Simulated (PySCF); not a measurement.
# SVWN5/aug-cc-pVDZ run of CH3NS (thioformamide)

What is the energy change on altering one bond length of CH3NS (thioformamide) at SVWN5/aug-cc-pVDZ? 

Program for the calculation: PySCF 2.14.0.

1 further run of the same task is left out (set aside as unsound or not needed).

**Experimental background.**

**Q: What are the rotational constants in the ground state?**
A: Millimeter-wave absorption of the vapour at room temperature and about 10 Pa gives A₀ = 61754.8024 ± 0.0081, B₀ = 6101.80024 ± 0.00014 and C₀ = 5549.82889 ± 0.00013 MHz for the parent isotopologue [1]. The uncertainties are one standard deviation, and the constants refer to the A-reduction; the S-reduction moves B and C by about 0.03 MHz, far more than their errors [1]. Zero-point motion separates these constants from equilibrium ones by up to roughly 1%, so a calculated geometry needs a vibrational correction before a finer comparison.

**Q: How do isotopic substitution and vibrational excitation change them?**
A: Samples of natural abundance gave A₀, B₀ and C₀ as follows: 61632.104, 5952.38931 and 5424.98705 MHz for ³⁴S; 60002.038, 6085.09318 and 5521.38188 MHz for ¹³C; 61319.746, 5919.64877 and 5395.37815 MHz for ¹⁵N [1]. Their uncertainties are below 0.1 MHz in A₀ and below 0.001 MHz in B₀ and C₀ [1].
For the parent species, A, B and C are 61118.626, 6098.12788 and 5552.46610 MHz in v₁₂ = 1, and 61890.776, 6101.04527 and 5544.50067 MHz in v₉ = 1 [1]. These two states were fitted with Coriolis coupling between them [1], so their constants depend on how that coupling is modelled. The ground-state set is therefore the cleaner test of a computed structure.

**Q: What is known of the dipole moment?**
A: The component along the a axis is 3.99 ± 0.02 D, a value quoted from earlier work, which found the b-component to be weak [1].

**Q: Where are the infrared bands?**
A: In solid argon at 3 K the strongest bands lie at 3519.4, 3402.2, 1597.6, 1432.0, 1287.6 and 393.1 cm⁻¹ [2]. By position, the upper two are the antisymmetric and symmetric NH₂ stretches. All six are observed band positions in a host, not harmonic frequencies of the free molecule.

**Q: Which bands from the same experiments belong to another molecule?**
A: UV irradiation of the matrix produces new bands, assigned to four conformers of the thiolimine tautomer, HN=CH–SH [2]. They should not be set beside a calculation on thioformamide. In the labels below, the first letter gives the S–H orientation and the second the N–H orientation (c for s-cis, t for s-trans).
The CN torsion is placed at 940.0 cm⁻¹ for cc and 912.7 cm⁻¹ for tc [2]. The N–H bend is placed at 1162.2 cm⁻¹ for cc, at 1171.8 and 1173.2 cm⁻¹ for ct, and at 1176.9 cm⁻¹ for tt [2]. Four further bands, at 1346.2 (ct), 1349.3 (cc), 1352.7 (tc) and 1358.0 cm⁻¹ (tt), are described as C–H stretches [2], though their position is that of a C–H bend. The conformers were told apart by their response to the irradiation wavelength and with the help of computed spectra [2], so the closely spaced bands are not an independent check on such calculations.

Sources

[1] "Millimeter- and submillimeter-wave spectroscopy of thioformamide and interstellar search toward Sgr B2(N)" (2020, arXiv:2009.07592)
[2] "Characterization of the Simplest Thiolimine: The Higher Energy Tautomer of Thioformamide" (2021, doi:10.1002/chem.202005188)

This is context; the session makes no direct comparison.

### 1 The structure to begin with

CH3NS: 6 atoms, total charge 0, spin state singlet. SMILES: `NC=S`. Geometry: relaxed at PBE0-D4/def2-TZVP. This is one conformer, not always the lowest.

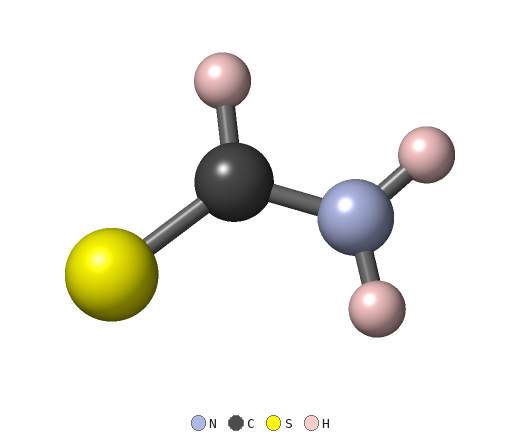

Viewed from a chosen angle; nitrogen light blue, carbon dark grey, sulfur yellow, hydrogen pink.

### 2 The energy at SVWN5/aug-cc-pVDZ

The input, job.py:

```python
from pyscf import gto, dft

mol = gto.M(
    atom='''
N     -1.202433    -0.091690    -0.667791
C      0.969637     0.266584     0.561627
S      2.965812    -1.928371     1.389780
H     -1.711997    -1.859302    -1.157457
H     -2.343166     1.358411    -1.118056
H      1.322147     2.254349     0.991917
''',
    spin=0,
    basis='aug-cc-pvdz',
    verbose=3,
    unit='bohr',
    max_memory=1860,
)

mf = dft.RKS(mol, xc='svwn')
mf.conv_tol = 1e-10
mf.grids.level = 5
mf.kernel()
if not mf.converged:
    mf = mf.newton().run(mf.mo_coeff, mf.mo_occ)

e_final = mf.e_tot
print('E = %.10f Eh' % e_final)
```

On the command line:

```bash
OMP_NUM_THREADS=1 python job.py
```

Log:

```text
converged SCF energy = -490.688729231
E = -490.6887292310 Eh
```

It took 11 s on 1 thread of Arm Neoverse V1, shared host; peak memory 0.33 GiB.

### 3 The distorted shape

The input, input.py:

```python
from pyscf import gto, dft

system = gto.Mole()
system.atom = '''
N     -2.288400    -0.270815    -1.282463
C      0.969637     0.266584     0.561627
S      2.965812    -1.928371     1.389780
H     -2.797964    -2.038427    -1.772128
H     -3.429133     1.179285    -1.732728
H      1.322147     2.254349     0.991917
'''
system.charge = 0
system.verbose = 3
system.spin = 0
system.unit = 'bohr'
system.basis = 'aug-cc-pvdz'
system.max_memory = 1860
system.build()

ks = dft.RKS(system, xc='svwn')
ks.conv_tol = 1e-10
ks.grids.level = 5
ks.kernel()
if not ks.converged:
    ks = ks.newton().run(ks.mo_coeff, ks.mo_occ)

energy = ks.e_tot
print('E(%s) = %.9f' % ('SVWN5', energy))
```

On the command line:

```bash
OMP_NUM_THREADS=1 python input.py
```

Log:

```text
converged SCF energy = -490.56837884084
E(SVWN5) = -490.568378841
```

It took 13 s on 1 thread of Arm Neoverse V1, shared host; peak memory 0.33 GiB.

### 4 What came out

At SVWN5/aug-cc-pVDZ:

| quantity | value |
| --- | --- |
| first shape: total energy | -490.68873 Eh |
| first shape: dipole moment | 4.30 D |
| first shape: HOMO energy | -5.24 eV |
| first shape: LUMO energy | -2.20 eV |
| first shape: HOMO–LUMO gap | 3.04 eV |
| distorted shape: total energy | -490.56838 Eh |
| distorted shape: dipole moment | 1.10 D |
| distorted shape: HOMO energy | -5.74 eV |
| distorted shape: LUMO energy | -3.63 eV |
| distorted shape: HOMO–LUMO gap | 2.10 eV |
| energy change with the N1–C2 bond stretched from 1.334 to 2.001 Å | 3.275 eV |

**Reading.** With the N1–C2 bond stretched from 1.334 to 2.001 Å the energy rises by 3.27 eV (316 kJ/mol). The first shape isn't relaxed at this level, so the change isn't measured from a minimum. A restricted reference can't describe the breaking bond well at this length.
